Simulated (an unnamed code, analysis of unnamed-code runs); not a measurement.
## V_S (+1) in a 56-atom cell of Al2ZnS4 (Fd-3m)

Wanted: the geometry of V_S at charge +1 in Al2ZnS4 (Fd-3m), and the states that it brings. We take a cell of 56 host atoms with 1 S taken out.

Program: the unnamed code. Level of theory: plane-wave PAW DFT, PBEsol; relaxation and single points of a defect supercell at fixed charge in a uniform background. Results are calculated unless marked as measured.

## Step 1: The structure

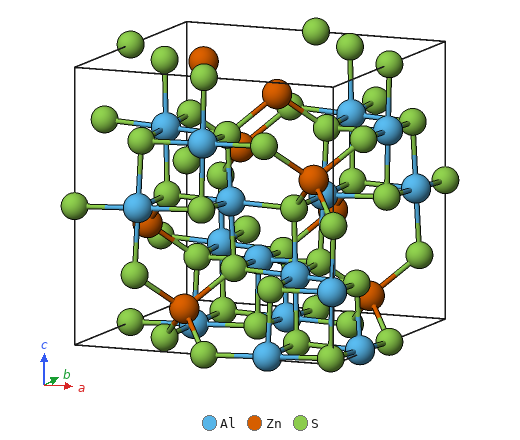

The cell as given, slightly off an axis (aluminium blue, zinc orange, sulfur green). Bonds to atoms that aren't drawn are left out. Some periodic images of atoms are drawn too.

The cell holds 55 atoms: 16 Al, 8 Zn and 31 S. Its edges and angles: a = 9.974 Å, b = 9.974 Å, c = 9.974 Å, α = 90.0°, β = 90.0°, γ = 90.0°. It derives from Al2ZnS4 (space group Fd-3m). Nearest the centre at fractional (0.384, 0.616, 0.616): Zn18 at 2.32 Å, Al1 at 2.41 Å, Al12 at 2.41 Å, Al6 at 2.41 Å, S32 at 3.27 Å, S55 at 3.27 Å, S50 at 3.27 Å, S40 at 3.53 Å. The cell carries charge +1.

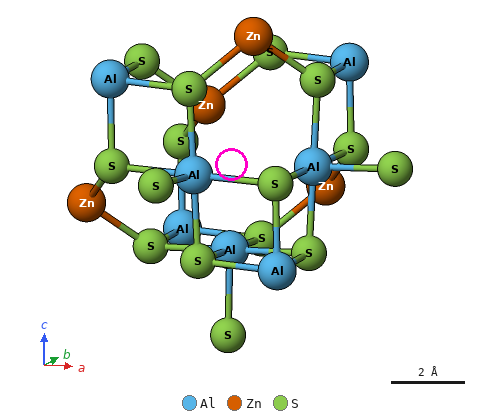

The atoms within 5 Å of the centre. A ring marks the centre wherever it is empty.

The host's dielectric constants go in as inputs: 6.54 for the electrons alone, 11.03 with the ions, from a response run on this crystal (DFPT, PBEsol) at that run's own cell.

The cell's shortest repeat is 10.0 Å.

The total moment is held at 1 μB.

## Step 2: Relaxing the atoms, PBEsol

Random displacements of about 0.05 Å break the site symmetry at the start, so that the relaxation can reach a distorted minimum if there is one. Forces are taken at the zone centre alone. The cell holds 1 electron fewer than the neutral one, with a uniform background that keeps it neutral on the whole. The electron count is odd, so at least one spin is unpaired; this run locks the moment at 1 μB.

Input file qp1_M1.relax_smeared/input.yaml:

```yaml
crystal:
  lattice:
    - [9.97351626, 0.0, 0.0]
    - [0.0, 9.97351626, 0.0]
    - [0.0, 0.0, 9.97351626]
  atoms:
    - { symbol: Al, position: [0.375, 0.375, 0.625] }
    - { symbol: Al, position: [0.375, 0.875, 0.125] }
    - { symbol: Al, position: [0.875, 0.375, 0.125] }
    - { symbol: Al, position: [0.875, 0.875, 0.625] }
    - { symbol: Al, position: [0.375, 0.125, 0.875] }
    - { symbol: Al, position: [0.375, 0.625, 0.375] }
    - { symbol: Al, position: [0.875, 0.125, 0.375] }
    - { symbol: Al, position: [0.875, 0.625, 0.875] }
    - { symbol: Al, position: [0.125, 0.125, 0.625] }
    - { symbol: Al, position: [0.125, 0.625, 0.125] }
    - { symbol: Al, position: [0.625, 0.125, 0.125] }
    - { symbol: Al, position: [0.625, 0.625, 0.625] }
    - { symbol: Al, position: [0.125, 0.375, 0.875] }
    - { symbol: Al, position: [0.125, 0.875, 0.375] }
    - { symbol: Al, position: [0.625, 0.375, 0.375] }
    - { symbol: Al, position: [0.625, 0.875, 0.875] }
    - { symbol: Zn, position: [0.25, 0.25, 0.25] }
    - { symbol: Zn, position: [0.25, 0.75, 0.75] }
    - { symbol: Zn, position: [0.75, 0.25, 0.75] }
    - { symbol: Zn, position: [0.75, 0.75, 0.25] }
    - { symbol: Zn, position: [0.0, 0.0, 0.0] }
    - { symbol: Zn, position: [0.0, 0.5, 0.5] }
    - { symbol: Zn, position: [0.5, 0.0, 0.5] }
    - { symbol: Zn, position: [0.5, 0.5, 0.0] }
    - { symbol: S, position: [0.38407402, 0.11592598, 0.11592598] }
    - { symbol: S, position: [0.38407402, 0.61592598, 0.61592598] }
    - { symbol: S, position: [0.88407402, 0.11592598, 0.61592598] }
    - { symbol: S, position: [0.88407402, 0.61592598, 0.11592598] }
    - { symbol: S, position: [0.36592598, 0.36592598, 0.86592598] }
    - { symbol: S, position: [0.36592598, 0.86592598, 0.36592598] }
    - { symbol: S, position: [0.86592598, 0.36592598, 0.36592598] }
    - { symbol: S, position: [0.86592598, 0.86592598, 0.86592598] }
    - { symbol: S, position: [0.38407402, 0.38407402, 0.38407402] }
    - { symbol: S, position: [0.38407402, 0.88407402, 0.88407402] }
    - { symbol: S, position: [0.88407402, 0.38407402, 0.88407402] }
    - { symbol: S, position: [0.88407402, 0.88407402, 0.38407402] }
    - { symbol: S, position: [0.36592598, 0.13407402, 0.63407402] }
    - { symbol: S, position: [0.36592598, 0.63407402, 0.13407402] }
    - { symbol: S, position: [0.86592598, 0.13407402, 0.13407402] }
    - { symbol: S, position: [0.86592598, 0.63407402, 0.63407402] }
    - { symbol: S, position: [0.13407402, 0.36592598, 0.63407402] }
    - { symbol: S, position: [0.13407402, 0.86592598, 0.13407402] }
    - { symbol: S, position: [0.63407402, 0.36592598, 0.13407402] }
    - { symbol: S, position: [0.63407402, 0.86592598, 0.63407402] }
    - { symbol: S, position: [0.13407402, 0.13407402, 0.86592598] }
    - { symbol: S, position: [0.13407402, 0.63407402, 0.36592598] }
    - { symbol: S, position: [0.63407402, 0.13407402, 0.36592598] }
    - { symbol: S, position: [0.63407402, 0.63407402, 0.86592598] }
    - { symbol: S, position: [0.11592598, 0.38407402, 0.11592598] }
    - { symbol: S, position: [0.11592598, 0.88407402, 0.61592598] }
    - { symbol: S, position: [0.61592598, 0.38407402, 0.61592598] }
    - { symbol: S, position: [0.61592598, 0.88407402, 0.11592598] }
    - { symbol: S, position: [0.11592598, 0.11592598, 0.38407402] }
    - { symbol: S, position: [0.11592598, 0.61592598, 0.88407402] }
    - { symbol: S, position: [0.61592598, 0.11592598, 0.88407402] }
    - { symbol: S, position: [0.61592598, 0.61592598, 0.38407402] }
  supercell: [1, 1, 1]
  defects: [{ vacancy: 25 }]
total_charge: 1
basis:
  ecutwfc: 420
  xc_grid: 2
hamiltonian:
  xc: pbesol
  pseudopotentials: { kind: paw, paw: { folder: soft_1 }, xc_functional: pbe }
kpoints:
  mp_grid: { grid: [1, 1, 1] }
magnetization:
  spin_polarized: true
  initial_magnetization: 1
  spin_locking: { lock_magnetization: hard }
scf:
  occupations: { method: fermi_dirac, width: 0.01 }
  max_iter: 80
output:
  forces: true
  charged_corrections: { epsilon: 6.54, static_epsilon: 11.03 }
relax:
  f_tol: 0.01
  max_steps: 80
  random_displacement: { amplitude: 0.05, seed: 3479 }
checkpoint:
  write: "../qp1_M1.relax_smeared.run"
  compress: false
  write_wavefunctions: true
  write_every: 100000
```

Command:

```
$ dft run input.yaml --threads 4 --pin off --max-ram 11304MiB --backend cpu --events-out ev --progress --plain --runs-dir out
```

Numbers of over 12 decimals in the logs are rounded to 6 here.

The log of the run:

```text
[... repeated set-up lines and file paths are left out, and long positions are rounded to six places ...]
Engine: dft, aarch64-unknown-linux-gnu
Pseudopotentials: kind: paw
Pseudopotential: Al, paw, valence charge 3, recommended cutoff 420 eV (normal), soft_1/Al.paw
Pseudopotential: Zn, paw, valence charge 12, recommended cutoff 420 eV (normal), soft_1/Zn.paw
Pseudopotential: S, paw, valence charge 6, recommended cutoff 420 eV (normal), soft_1/S.paw
Functional definition: PBEsol
  exchange = pbesol_x
  correlation = pbesol_c
Crystal: 55 atoms, lattice volume = 992.076 Å³
Basis set: ecut = 420 eV, 19381 PW (Γ), exchange–correlation on 144×144×144 points (8 copies of the dense FFT grid, shifted against one another)
Bands: 220, of which v1, the nominal top of the filled ones, is band 165 counted from 1 (164 counted from 0)
Symmetry: 1 space group operations
k-points: 1
Non-local potential: Al, projectors of the file, l = 0: 2, l = 1: 2, l = 2: 1
Non-local potential: Zn, projectors of the file, l = 0: 2, l = 1: 2, l = 2: 3, l = 3: 1
Non-local potential: S, projectors of the file, l = 0: 2, l = 1: 2, l = 2: 1
PAW form: soft (Blöchl's): semilocal exchange-correlation on the pseudo side does not see the compensation charge
PAW frozen core: Al, regenerated for the run's functional, and the local potential with it (the file was generated under x = pbe(κ = 0.804, μ = 0.219515), c = pbe(β = 0.066725))
PAW frozen core: Zn, regenerated for the run's functional, and the local potential with it (the file was generated under x = pbe(κ = 0.804, μ = 0.219515), c = pbe(β = 0.066725))
PAW frozen core: S, regenerated for the run's functional, and the local potential with it (the file was generated under x = pbe(κ = 0.804, μ = 0.219515), c = pbe(β = 0.066725))
PAW one-centre angular grid: Al, 110 points (default); XC on 64 Gauss nodes
PAW one-centre angular grid: Zn, 590 points (default); XC on 64 Gauss nodes
PAW one-centre angular grid: S, 110 points (default); XC on 64 Gauss nodes
Initial density: superposition of atomic densities (chi_scale 0.1, normalization cell, long waves kept (reshape's long-wave potential 0.15 eV rms))
Starting moments: Σ|m| = 1 μB on 55 of 55 sites
Initial wavefunctions: pseudopotential atomic-orbital guess
Functional: x = pbesol(κ = 0.804, μ = 0.123457), c = pbesol(β = 0.046)
SCF iter   1: F=—  HF=-62139.716429 eV  |F-HF|=—  |Δ(HF+E_count)|=         —  Δρ=2.85e-2 (↑2.71e-2 ↓2.85e-2)  dr2=2.26e1  dr2_m=2.41e-2  M=1.000 μB ∫|m|=1.007 μB  β_m=0.30  ethr=3.10e-3  ⟨swp⟩=10.0  Hψ=2571  notcnv=0  defer=78
preconditioner: auto → Resta (q_TF=auto, 2.270 Å⁻¹)  ε∞=4.7  [insulator: Δε(μ)=1.185 eV  Ē_g=11.148 eV  σ=0.010 eV  W_gap=1.00  n_scr=178 (ndim 8)  ℏωp=21.4 eV  f_vac=0.000  D(μ)=0.00/eV (n_scr^D=0)  ε∞_Penn≈4.7]
spin=Collinear: Resta preconditioning applied to the charge; magnetization (m = ρ↑ − ρ↓) channel mixes plain (no charge-response kernel on spin).
SCF iter   2: F=—  HF=-62135.105695 eV  |F-HF|=—  |Δ(HF+E_count)|=    4.61e0  Δρ=1.60e-2 (↑1.51e-2 ↓1.60e-2)  dr2=8.34e0  dr2_m=1.41e-2  M=1.000 μB ∫|m|=1.014 μB  β_m=0.47  ethr=3.10e-3  ⟨swp⟩=2.0  Hψ=787  notcnv=0  defer=97
SCF iter   3: F=—  HF=-62132.717675 eV  |F-HF|=—  |Δ(HF+E_count)|=    2.39e0  Δρ=5.74e-3 (↑5.49e-3 ↓5.74e-3)  dr2=1.06e0  dr2_m=2.72e-3  M=1.000 μB ∫|m|=1.047 μB  β_m=0.53  ethr=2.54e-3  ⟨swp⟩=3.5  Hψ=740  notcnv=0  defer=97
SCF iter   4: F=—  HF=-62132.576228 eV  |F-HF|=—  |Δ(HF+E_count)|=   1.41e-1  Δρ=2.42e-3 (↑2.42e-3 ↓2.36e-3)  dr2=1.28e-1  dr2_m=2.79e-4  M=1.000 μB ∫|m|=1.069 μB  β_m=0.77  ethr=3.22e-4  ⟨swp⟩=3.0  Hψ=706  notcnv=0  defer=98
SCF iter   5: F=—  HF=-62132.598162 eV  |F-HF|=—  |Δ(HF+E_count)|=   2.19e-2  Δρ=5.89e-4 (↑5.89e-4 ↓5.77e-4)  dr2=8.78e-3  dr2_m=5.36e-6  M=1.000 μB ∫|m|=1.077 μB  β_m=0.71  ethr=3.88e-5  ⟨swp⟩=3.0  Hψ=714  notcnv=0  defer=98
SCF iter   6: F=—  HF=-62132.598022 eV  |F-HF|=—  |Δ(HF+E_count)|=   1.40e-4  Δρ=3.47e-4 (↑3.47e-4 ↓3.34e-4)  dr2=2.67e-3  dr2_m=1.57e-6  M=1.000 μB ∫|m|=1.077 μB  β_m=0.62  ethr=2.67e-6  ⟨swp⟩=2.0  Hψ=622  notcnv=0  defer=98
SCF iter   7: F=—  HF=-62132.597665 eV  |F-HF|=—  |Δ(HF+E_count)|=   3.57e-4  Δρ=1.29e-4 (↑1.29e-4 ↓1.22e-4)  dr2=5.74e-4  dr2_m=6.36e-7  M=1.000 μB ∫|m|=1.078 μB  β_m=0.81  ethr=8.11e-7  ⟨swp⟩=2.0  Hψ=701  notcnv=0  defer=98
SCF iter   8: F=—  HF=-62132.598844 eV  |F-HF|=—  |Δ(HF+E_count)|=   1.18e-3  Δρ=3.20e-5 (↑3.20e-5 ↓3.00e-5)  dr2=4.55e-5  dr2_m=3.15e-8  M=1.000 μB ∫|m|=1.077 μB  β_m=0.83  ethr=1.74e-7  ⟨swp⟩=2.0  Hψ=610  notcnv=0  defer=98
SCF iter   9: F=—  HF=-62132.598874 eV  |F-HF|=—  |Δ(HF+E_count)|=   3.04e-5  Δρ=2.39e-5 (↑2.39e-5 ↓2.32e-5)  dr2=1.15e-5  dr2_m=1.32e-8  M=1.000 μB ∫|m|=1.077 μB  β_m=0.82  ethr=1.38e-8  ⟨swp⟩=2.0  Hψ=609  notcnv=0  defer=98
SCF iter  10: F=—  HF=-62132.598877 eV  |F-HF|=—  |Δ(HF+E_count)|=   2.61e-6  Δρ=1.57e-5 (↑1.57e-5 ↓1.54e-5)  dr2=4.86e-6  dr2_m=2.07e-9  M=1.000 μB ∫|m|=1.077 μB  β_m=0.66  ethr=3.49e-9  ⟨swp⟩=2.0  Hψ=609  notcnv=0  defer=98
SCF iter  11: F=-62132.598875 eV  HF=-62132.598875 eV  |F-HF|=7.39e-8  |Δ(HF+E_count)|=   1.71e-6  Δρ=1.71e-6 (↑1.71e-6 ↓1.66e-6)  dr2=9.60e-8  dr2_m=7.31e-10  M=1.000 μB ∫|m|=1.077 μB  ethr=7.60e-10  ⟨swp⟩=4.0  Hψ=1301  notcnv=0
SCF 1 converged in 11 iterations: F = -62132.598875 eV  dr2 = 9.60e-8
  greatest PAW one-centre occupation: 0.985 electrons in one spin orbital (limit 2), on the Zn atom at site 17 (counted from 0), in its partial waves of l = 2
relax step   1: F+E_penalty+E_count = -62132.59887527 eV  Δ(F+E_penalty+E_count) = +0.000e0 eV  max|allowed force component| = 1.220e0 eV/Å  Δτ_max = 0.0000 Å  (11 SCF iters, dr2 threshold 2.50e-6 eV, accepted)
[... the SCF cycles and remarks between the steps are left out from here to the last step ...]
relax step   2: F+E_penalty+E_count = -62133.51478557 eV  Δ(F+E_penalty+E_count) = -9.159e-1 eV  max|allowed force component| = 4.743e-1 eV/Å  Δτ_max = 0.1734 Å  (6 SCF iters, dr2 threshold 9.30e-5 eV, accepted)
relax step   3: F+E_penalty+E_count = -62133.69215719 eV  Δ(F+E_penalty+E_count) = -1.774e-1 eV  max|allowed force component| = 2.093e-1 eV/Å  Δτ_max = 0.0464 Å  (7 SCF iters, dr2 threshold 1.41e-5 eV, accepted)
relax step   4: F+E_penalty+E_count = -62133.73108751 eV  Δ(F+E_penalty+E_count) = -3.893e-2 eV  max|allowed force component| = 8.815e-3 eV/Å  Δτ_max = 0.0427 Å  (6 SCF iters, dr2 threshold 6.62e-6 eV, accepted)
iter 1 solved again at ethr=5.48e-10 eV; its pass at ethr=3.10e-3 eV (dr2=1.80e-6 eV) is discarded
SCF iter   1: F=—  HF=-62133.731088 eV  |F-HF|=—  |Δ(HF+E_count)|=         —  Δρ=6.09e-6 (↑6.02e-6 ↓6.09e-6)  dr2=1.80e-6  dr2_m=1.92e-9  M=1.000 μB ∫|m|=1.094 μB  β_m=0.30  ethr=5.48e-10  ⟨swp⟩=1.0  Hψ=1220  notcnv=0  defer=102
SCF iter   2: F=—  HF=-62133.731088 eV  |F-HF|=—  |Δ(HF+E_count)|=   1.28e-7  Δρ=4.08e-6 (↑4.03e-6 ↓4.08e-6)  dr2=9.29e-7  dr2_m=1.13e-9  M=1.000 μB ∫|m|=1.094 μB  β_m=0.57  ethr=5.47e-10  ⟨swp⟩=1.0  Hψ=338  notcnv=0  defer=102
SCF iter   3: F=—  HF=-62133.731088 eV  |F-HF|=—  |Δ(HF+E_count)|=   4.55e-8  Δρ=1.99e-6 (↑1.97e-6 ↓1.99e-6)  dr2=1.72e-7  dr2_m=1.33e-10  M=1.000 μB ∫|m|=1.094 μB  β_m=0.55  ethr=2.82e-10  ⟨swp⟩=2.5  Hψ=515  notcnv=0  defer=102
SCF iter   4: F=-62133.731088 eV  HF=-62133.731088 eV  |F-HF|=6.05e-9  |Δ(HF+E_count)|=   1.40e-9  Δρ=6.84e-7 (↑6.79e-7 ↓6.84e-7)  dr2=3.57e-8  dr2_m=2.14e-11  M=1.000 μB ∫|m|=1.094 μB  ethr=3.04e-11  ⟨swp⟩=4.0  Hψ=1345  notcnv=0
SCF 5 converged in 4 iterations: F = -62133.731088 eV  dr2 = 3.57e-8
relax step   5: F+E_penalty+E_count = -62133.73108810 eV  Δ(F+E_penalty+E_count) = -5.889e-7 eV  max|allowed force component| = 8.823e-3 eV/Å  Δτ_max = 0.0000 Å  (4 SCF iters, accepted)
NSCF: frozen V_eff on 1 k-points
the band table was solved once a step of the walk had ended and its energy, with any forces and stress, was formed, with the checks that follow a solve (2264 applications of the Hamiltonian). They found nothing against the state; [...]
SCF converged after 4 iterations
Magnetization: 1.0000 μB (165.0000 up, 164.0000 down)
Absolute magnetization: 1.1017 μB (∫|ρ↑−ρ↓|, with the PAW one-centre terms)
Spin contamination: 0.0025 ħ² per cell (⟨S²⟩ above its minimum at these occupations)
Per-site moments (μB) at R_I (Å): [(0.011397, 0.950441), (0.00582787, 0.989324), (0.00176298, 0.991166), [... 52 left out ...]
Free energy (F): -62133.731088 eV
Harris-Foulkes:  -62133.731088 eV  (|F-HF|=6.05e-9)
Internal energy: -62133.731088 eV  (E = F + TS)
E sigma→0 (E₀):  -62133.731088 eV
Fermi energy:    7.617979 (↑ 7.900402, ↓ 6.906815) eV
--- Per-component energies (eV) ---
  E_band       = 235.699412
  E_kinetic    = 4881.112637
  E_local      = -22464.518404  (includes V_loc(G=0)·N_el)
  E_nonlocal   = 7781.130861
  E_hartree    = 8607.473987
  E_xc         = -3971.138127
  E_vxc        = -3471.079825  (∫ρ·V_xc dr)
  E_paw        = -40542.529362  (= ΣΔE_a)
  E_vpaw       = -3705.885558  (= ΣTr[D̂ρ^β])
  E_aug_tail   = -0.001949  (compensation charges beyond the density's cutoff)
  E_ewald      = -16433.866233
  E_core_change = 8.605502  (= ΣΔE_core)
  E_smearing   = -0.000000  (= −TS)
  E_closure    = -0.000000  (closes the sum)
  E_deformation_potential = 13.147227  (in the stress; not in F)
  Σ components = -62133.731088   (vs F -62133.731088, Δ=0.00e0)
--- Forces (eV/Å), atoms counted from 1 ---
  atom   1  Al     0.00232549     0.00083370    -0.00404326
  atom   2  Al    -0.00582728    -0.00075817     0.00105089
  [... 3 atoms left out ...]
  atom   6  Al     0.00651700    -0.00127297    -0.00299837
  [... 5 atoms left out ...]
  atom  12  Al     0.00054442    -0.00207631    -0.00720579
  [... 5 atoms left out ...]
  atom  18  Zn     0.00663650    -0.00563942    -0.00436618
  [... 13 atoms left out ...]
  atom  32  S      0.00317185    -0.00058088     0.00583354
  [... 7 atoms left out ...]
  atom  40  S     -0.00434198     0.00009540    -0.00281180
  [... 2 atoms left out ...]
  atom  43  S     -0.00099296     0.00651200    -0.00392330
  [... 3 atoms left out ...]
  atom  47  S      0.00020841    -0.00129862     0.00489642
  [... 2 atoms left out ...]
  atom  50  S     -0.00388705     0.00256279    -0.00397079
  [... 4 atoms left out ...]
  atom  55  S     -0.00335431     0.00048855     0.00489544
  max |Σ_I F_I| component: 2.61e-5 eV/Å
--- Charged-cell corrections in eV (Makov–Payne, q = +1.000 e, ε = 11.030) ---
  F (periodic)     = -62133.731088  (uncorrected; the corrections below are reported, never added to it)
  E_corr1          = +0.185696  (monopole, q²α_M/2εL)
  F Makov-Payne    = -62133.545392  (F + E_corr1; no measured alignment; for a localised charge, not one spread in a band: unchecked)
  no potential alignment in this run, which stands beside a crystal: run the host's input off dft write-host-input, and read the two finished runs by dft place-levels (neither reads a slab, a wire or a sheet, whose cell leaves a vacuum)
--- Band table (eV) ---
  k-point 0 ↑: bands = ["-7.8568", "-7.1216", "-7.1211", "-7.0910", [... 212 left out ...] "13.2510", "13.2514", "13.3659", "13.3662"]
  k-point 0 ↓: bands = ["-7.8482", "-7.1153", "-7.1148", "-7.0831", [... 212 left out ...] "13.2687", "13.2692", "13.3816", "13.3820"]
--- Relaxed structure (5 steps of the walk, 5 accepted, 0 SCFs on fresh bases) ---
  F+E_penalty+E_count = -62133.73108810 eV   max|allowed force component| = 8.823e-3 eV/Å
  atoms:
    - { symbol: Al, position: [0.374345, 0.356153, 0.625442] }
    - { symbol: Al, position: [0.374055, 0.877438, 0.124949] }
    [... 3 atoms left out ...]
    - { symbol: Al, position: [0.374278, 0.625933, 0.355641] }
    [... 5 atoms left out ...]
    - { symbol: Al, position: [0.644267, 0.625933, 0.625520] }
    [... 5 atoms left out ...]
    - { symbol: Zn, position: [0.243778, 0.756504, 0.756030] }
    [... 13 atoms left out ...]
    - { symbol: S, position: [0.379942, 0.390792, 0.390222] }
    [... 7 atoms left out ...]
    - { symbol: S, position: [0.137025, 0.367893, 0.635084] }
    [... 2 atoms left out ...]
    - { symbol: S, position: [0.632430, 0.863253, 0.635046] }
    [... 3 atoms left out ...]
    - { symbol: S, position: [0.632502, 0.635578, 0.862778] }
    [... 2 atoms left out ...]
    - { symbol: S, position: [0.609520, 0.390790, 0.619796] }
    [... 4 atoms left out ...]
    - { symbol: S, position: [0.609498, 0.620279, 0.390309] }
```

Wall time 52 s (4 threads of Arm Neoverse V2, shared host); peak memory 1.5 GiB.

The steps of the relaxation:

```csv
step,energy less that of the first step (eV),largest force component (eV/Å)
1,0.0000,1.2201
2,-0.9159,0.4743
3,-1.0933,0.2093
4,-1.1322,0.0088
5,-1.1322,0.0088
```

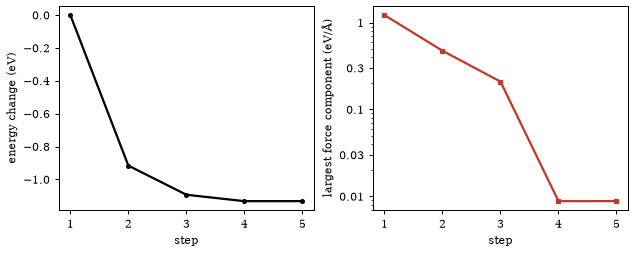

Energy and largest force along the relaxation.

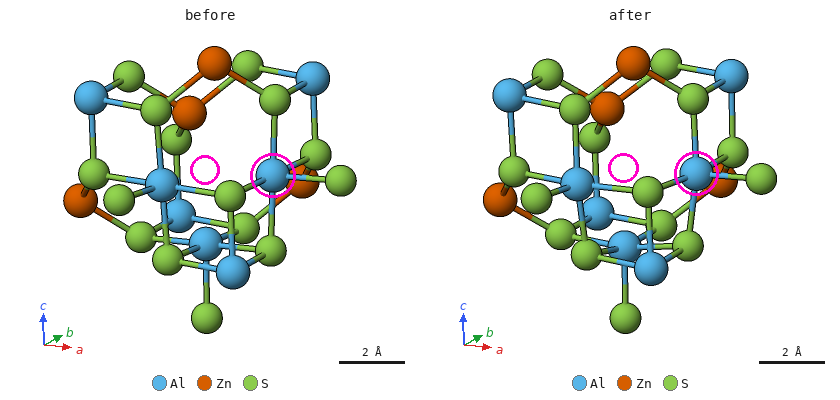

Before and after: the atoms that start within 5 Å of the centre. Al12, which moves most, is ringed if it is among them. A ring with no atom in it marks the empty centre.

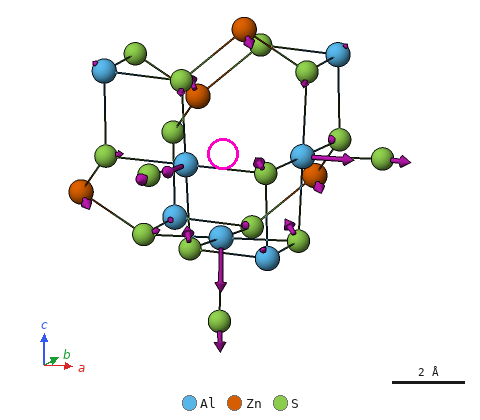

Displacements in the relaxation from the typed sites near the centre, exaggerated, the mean shift taken out; the longest in the cell stands for 0.20 Å. A ring marks the centre wherever it is empty.

The atoms that moved most (Å, from the sites as typed, ahead of the random displacement, the mean shift of all atoms taken out):

| atom | dx | dy | dz | length |
| --- | --- | --- | --- | --- |
| Al12 | 0.198 | 0.000 | 0.001 | 0.198 |
| Al1 | -0.001 | -0.197 | 0.000 | 0.197 |
| Al6 | -0.001 | 0.000 | -0.197 | 0.197 |
| Zn18 | -0.056 | 0.056 | 0.056 | 0.097 |
| S39 | 0.096 | -0.004 | -0.004 | 0.096 |
| S37 | 0.005 | -0.004 | -0.096 | 0.096 |
| S36 | 0.005 | -0.095 | -0.004 | 0.095 |
| S55 | -0.058 | 0.034 | 0.058 | 0.089 |

The largest force component ends at 0.0088 eV/Å, within the tolerance of 0.01 eV/Å. The energy fell by 1.13 eV, counted from the randomly displaced start.

The atoms nearest to the centre after the run:

```
atom  distance (Å)
Zn18         2.424
 Al1         2.594
Al12         2.599
 Al6         2.600
 S50         3.178
 S32         3.180
 S55         3.181
 S28         3.495
 S40         3.497
 S47         3.498
 S45         3.500
 S43         3.501
 S29         3.503
```

(Part 1 of 2 ends here.)

[Logs are printed without paths, hosts, clocks, repeated set-up lines and the standing remarks that a program may print on its own settings, such as how far it seeks lower states.]

[Hosts, paths, dates, database ids (printed as entryN), source tags and the programs' standing remarks are cut or masked in the printed files.]

[A defect's name tells the site on which it was built; relaxed atoms can leave that site.]

[For some hosts the program warned that the k-mesh of the response run may be too coarse for force constants and the static dielectric constant; such warnings are not shown here.]
